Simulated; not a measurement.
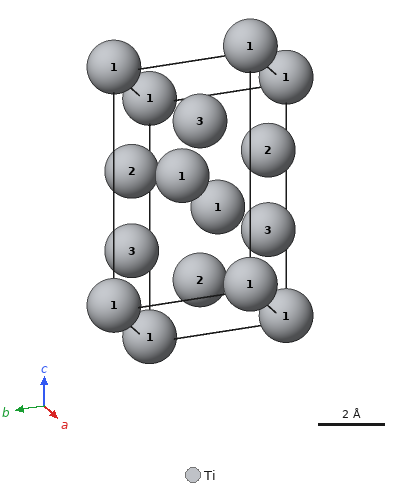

*The structure as given in the input (spheres-only view of the cell 2 times as large as that of the calculation, set on its symmetry axes, seen at an oblique angle; atoms are numbered from 1 in the order of the input).*

## Single-point calculation, with input and output: Ti

Ti (Amm2, 3 atoms in the cell), computed with DFT LDA, scalar-relativistic, plane waves, PAW, PAW set soft_1, no spin polarisation.

The structure derives from a Materials Project entry. Figures and captions count atoms from 1; the log counts them from 0 in places.

Log
```
Warning: [file] the record states the generating functional pbe (its physics header spells it `PBE`), which answers neither for hamiltonian.xc's functional nor for the lda family's — results may be inconsistent (PPs are generated against a specific XC)
Engine: dft, aarch64-unknown-linux-gnu
Pseudopotentials: kind: paw
Pseudopotential: Ti, paw, valence charge 12, recommended cutoff 420 eV (normal), [file]
Functional definition: SPW92
  exchange = slater_x
  correlation = pw_c
Crystal: 3 atoms, lattice volume = 48.728 Å³
Basis set: ecut = 520 eV, 1337 PW (Γ)
Bands: 22, of which v1, the nominal top of the filled ones, is band 18 counted from 1 (17 counted from 0)
Symmetry: 4 space group operations
Space group: Amm2 (ITA 38), of the structure as read, at distance tolerance 3.7e-5 Å
k-points: 344 of 2016 (time reversal used)
Non-local potential: Ti, projectors of the file, l = 0: 3, l = 1: 2, l = 2: 3, l = 3: 1
PAW form: soft (Blöchl's): semilocal exchange-correlation on the pseudo side does not see the compensation charge
PAW frozen core: Ti, regenerated for the run's functional, and the local potential with it (the file was generated under x = pbe(κ = 0.804, μ = 0.2195149727645171), c = pbe(β = 0.06672455060314922))
PAW one-centre angular grid: Ti, 590 points (default); XC on 64 Gauss nodes
Initial density: superposition of atomic densities (chi_scale 0.1, normalization cell)
Initial wavefunctions: pseudopotential atomic-orbital guess
Functional: x = slater, c = lda
SCF iter   1: F=—  HF=-7351.595295 eV  |F-HF|=—  |Δ(HF+E_count)|=         —  Δρ=6.26e-2  dr2=2.27e0  ethr=3.10e-3  ⟨swp⟩=3.1  Hψ=26244  notcnv=0
preconditioner: auto → none  [metal: Δε(μ)=0.004 eV  Ē_g=2.822 eV  σ=0.150 eV  W_gap=0.02  n_scr=8 (ndim 8)  ℏωp=18.4 eV  f_vac=0.000  D(μ)=2.03/eV (n_scr^D=8)  sad-step TF]
SCF iter   2: F=—  HF=-7351.035394 eV  |F-HF|=—  |Δ(HF+E_count)|=   5.60e-1  Δρ=3.17e-2  dr2=6.84e-1  ethr=3.10e-3  ⟨swp⟩=2.1  Hψ=13608  notcnv=0
SCF iter   3: F=—  HF=-7350.840416 eV  |F-HF|=—  |Δ(HF+E_count)|=   1.95e-1  Δρ=6.56e-3  dr2=5.97e-2  ethr=1.90e-3  ⟨swp⟩=2.9  Hψ=13869  notcnv=0
SCF iter   4: F=—  HF=-7350.825261 eV  |F-HF|=—  |Δ(HF+E_count)|=   1.52e-2  Δρ=2.43e-3  dr2=5.72e-3  ethr=1.66e-4  ⟨swp⟩=2.0  Hψ=12276  notcnv=0
SCF iter   5: F=—  HF=-7350.824234 eV  |F-HF|=—  |Δ(HF+E_count)|=   1.03e-3  Δρ=5.52e-4  dr2=2.00e-4  ethr=1.59e-5  ⟨swp⟩=2.0  Hψ=9824  notcnv=0
SCF iter   6: F=—  HF=-7350.824266 eV  |F-HF|=—  |Δ(HF+E_count)|=   3.16e-5  Δρ=1.74e-4  dr2=2.98e-5  ethr=5.55e-7  ⟨swp⟩=2.7  Hψ=12821  notcnv=0
SCF iter   7: F=—  HF=-7350.824263 eV  |F-HF|=—  |Δ(HF+E_count)|=   3.26e-6  Δρ=4.09e-5  dr2=1.02e-6  ethr=8.27e-8  ⟨swp⟩=2.0  Hψ=10972  notcnv=0
SCF iter   8: F=—  HF=-7350.824263 eV  |F-HF|=—  |Δ(HF+E_count)|=   4.62e-7  Δρ=1.33e-5  dr2=1.05e-7  ethr=2.78e-10  ⟨swp⟩=8.2  Hψ=49778  notcnv=0
SCF iter   9: F=-7350.824263 eV  HF=-7350.824263 eV  |F-HF|=4.02e-9  |Δ(HF+E_count)|=  6.98e-10  Δρ=3.34e-6  dr2=4.84e-9  ethr=2.78e-10  ⟨swp⟩=6.0  Hψ=36543  notcnv=0
SCF 1 converged in 9 iterations: F = -7350.824263 eV  dr2 = 4.84e-9
  greatest PAW one-centre occupation: 0.998 electrons in one spin orbital (limit 2), on the Ti atom at site 0 (counted from 0), in its partial waves of l = 0
```

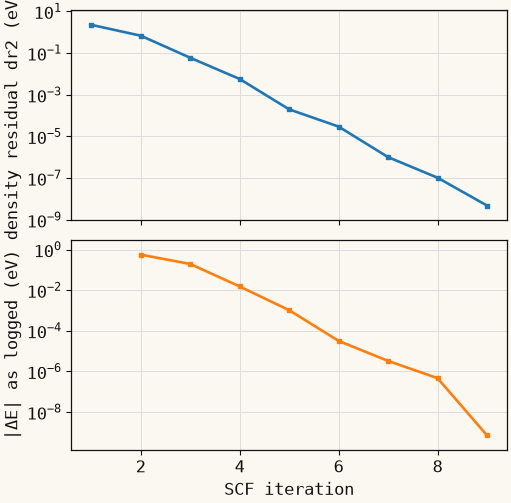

*Convergence of the self-consistent field: density residual dr2 and size of the energy change against the SCF iteration.*

The residual falls at every step.

```
SCF converged after 9 iterations
Free energy (F): -7350.824263 eV
Harris-Foulkes:  -7350.824263 eV  (|F-HF|=4.02e-9)
Internal energy: -7350.794231 eV  (E = F + TS)
E sigma→0 (E₀):  -7350.809247 eV
Entropy (-TS):   -0.030032 eV (-10.011 meV/atom)
Fermi energy:    13.908859 eV
--- Per-component energies (eV) ---
  E_band       = -439.237275
  E_kinetic    = 849.311178
  E_local      = -2574.362543  (includes V_loc(G=0)·N_el)
  E_nonlocal   = 196.096964
  E_hartree    = 1027.064261
  E_xc         = -346.837911
  E_vxc        = -437.027955  (∫ρ·V_xc dr)
  E_paw        = -2983.172057  (= ΣΔE_a)
  E_vpaw       = -527.380974  (= ΣTr[D̂ρ^β])
  E_aug_tail   = -0.000084  (compensation charges beyond the density's cutoff)
  E_ewald      = -3519.871890
  E_core_change = 0.977852  (= ΣΔE_core)
  E_smearing   = -0.030032  (= −TS)
  E_closure    = -0.000000  (closes the sum)
  Σ components = -7350.824263   (vs F -7350.824263, Δ=0.00e0)
--- Forces (eV/Å), atoms counted from 1 ---
  atom   1  Ti     0.00000000     1.46154643     0.00000000
  atom   2  Ti    -0.00000000    -0.43371975     0.00000000
  atom   3  Ti    -0.00000000    -1.02780693     0.00000000
  max |Σ_I F_I| component: 1.97e-5 eV/Å
--- Stress (GPa, compression-positive) ---
       -0.536772       0.000000       0.000000
        0.000000       1.468336       0.000000
        0.000000       0.000000      -2.543372
  P = ⅓ Tr σ = -0.5373 GPa (-5.373 kbar)
--- Band table (eV; the first three rows and the last of 344) ---
  k-point 0: bands = ["-42.1938", "-41.9622", "-41.7862", "-19.0071", "-18.9879", "-18.7159", "-18.7088", "-18.4600", "-18.2015", "-18.1514", "-18.1004", "-18.0856", "7.8549", "11.6867", "13.0403", "13.0721", "13.4308", "13.4350", "14.0105", "14.8741", "15.2814", "15.3004"]
  k-point 1: bands = ["-42.1883", "-41.9609", "-41.7830", "-18.9992", "-18.9797", "-18.7146", "-18.7065", "-18.4859", "-18.2318", "-18.1763", "-18.1022", "-18.0850", "7.9762", "11.7857", "12.9658", "13.0284", "13.3670", "13.4016", "14.0933", "14.9214", "15.2043", "15.2659"]
  k-point 2: bands = ["-42.1728", "-41.9573", "-41.7740", "-18.9768", "-18.9560", "-18.7130", "-18.7003", "-18.5552", "-18.3149", "-18.2452", "-18.1073", "-18.0858", "8.3295", "12.0512", "12.7601", "12.8560", "13.1783", "13.2637", "14.4358", "15.0518", "15.1670", "15.2311"]
  k-point 343: bands = ["-42.0694", "-41.8732", "-41.7979", "-19.1242", "-18.9710", "-18.8851", "-18.7072", "-18.5338", "-18.5126", "-18.5039", "-18.3198", "-18.0649", "11.2183", "11.7433", "12.3786", "12.8252", "12.8311", "13.0792", "14.2155", "14.6443", "14.8713", "15.5600"]
```

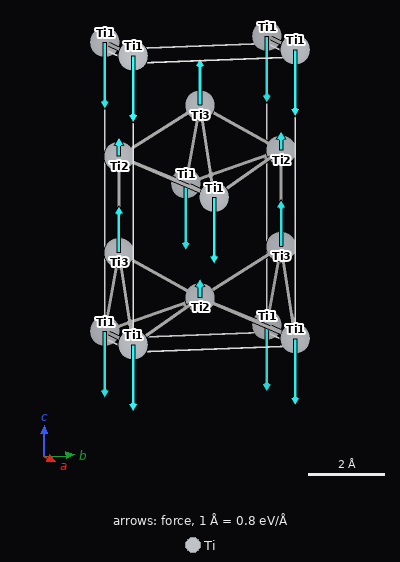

*Forces on the atoms as teal arrows (ball-and-stick view of the cell 2 times as large as that of the calculation, set on its symmetry axes, seen slightly off an axis; atoms are numbered from 1 in the order of the input).*

The largest act on Ti1 (1.46 eV/Å); Ti3 (1.03 eV/Å). The geometry is not a stationary point of this energy.

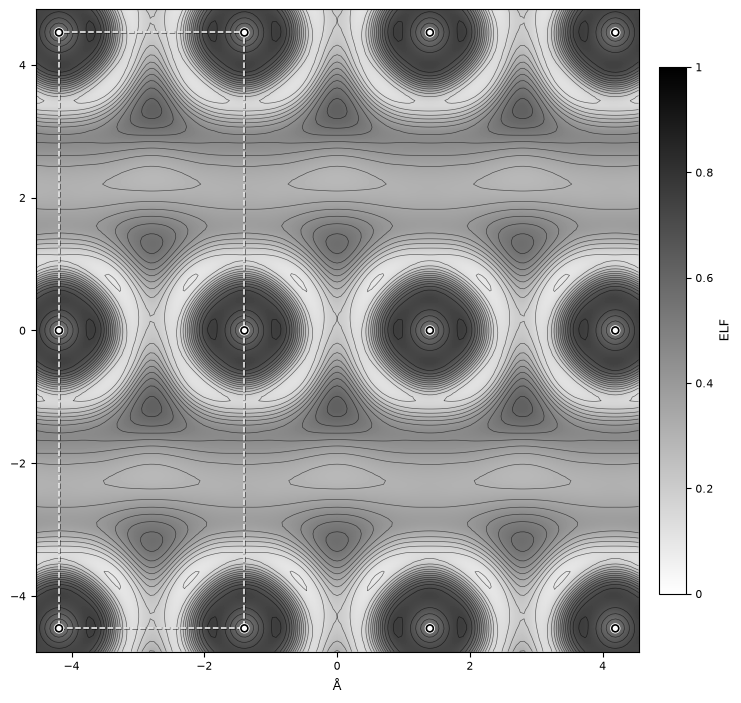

*ELF on the (011) plane of the conventional cell. Circles mark the nuclei in the plane (Ti).*

The section cuts through Ti sites. Ti–Ti (2.79 Å): the ELF is about 0.20 at the midpoint; no shared electron pair. The strong features right at Ti lie inside the PAW spheres (semicore, d or f shells) and say nothing about bonding. In a PAW calculation such maps are meaningful between the atoms, not at the nuclei.

This output came from the following input.

Input
```yaml
crystal:
  lattice:
    - [4.4880019607, 0.0, 0.0]
    - [-2.2440009803, 3.8867237102, 0.0]
    - [0.0, 0.0, 2.793433922]
  atoms:
    - { symbol: Ti, position: [-0.0255530255, -0.051106051, 0.0] }
    - { symbol: Ti, position: [0.3461098461, 0.6922196921, 0.5] }
    - { symbol: Ti, position: [0.6794431794, 0.3588863588, 0.5] }
basis:
  ecutwfc: 520.0
kpoints:
  mp_grid: { grid: [12, 12, 14] }
hamiltonian:
  xc: lda
  pseudopotentials: { kind: paw, paw: { folder: soft_1 } }
scf:
  occupations: { method: gaussian, width: 0.15 }
output:
  forces: true
  stress: true
  eigenvalues: true
  write_density: true
  write_potential: true
  elf: true
  volumetric_format: npy
```

Run as:
```bash
dft run input.yaml --threads 2 --pin off --max-ram 4096MiB --backend cpu --events-out ev --progress --plain --runs-dir out
```

Key numbers

```json
{"quantity": "outcome", "value": "converged"}
{"quantity": "space group (tolerance 0.01 Å)", "value": "Amm2 (38)"}
{"quantity": "electrons treated", "value": "36"}
{"quantity": "free energy", "value": "−7350.8243 eV"}
{"quantity": "Fermi energy", "value": "13.909 eV"}
{"quantity": "gap on the k-point mesh", "value": "none (metallic)"}
{"quantity": "pressure", "value": "−0.54 GPa"}
{"quantity": "largest force (length of the vector)", "value": "1.462 eV/Å"}
{"quantity": "hardware", "value": "2 threads of Arm Neoverse N1, 98 GiB of memory available, shared host"}
{"quantity": "wall time", "value": "72 s (CPU time 2.4 min)"}
{"quantity": "peak memory", "value": "0.69 GiB"}
```

Notes

The program warns: the PAW datasets were made with another functional.
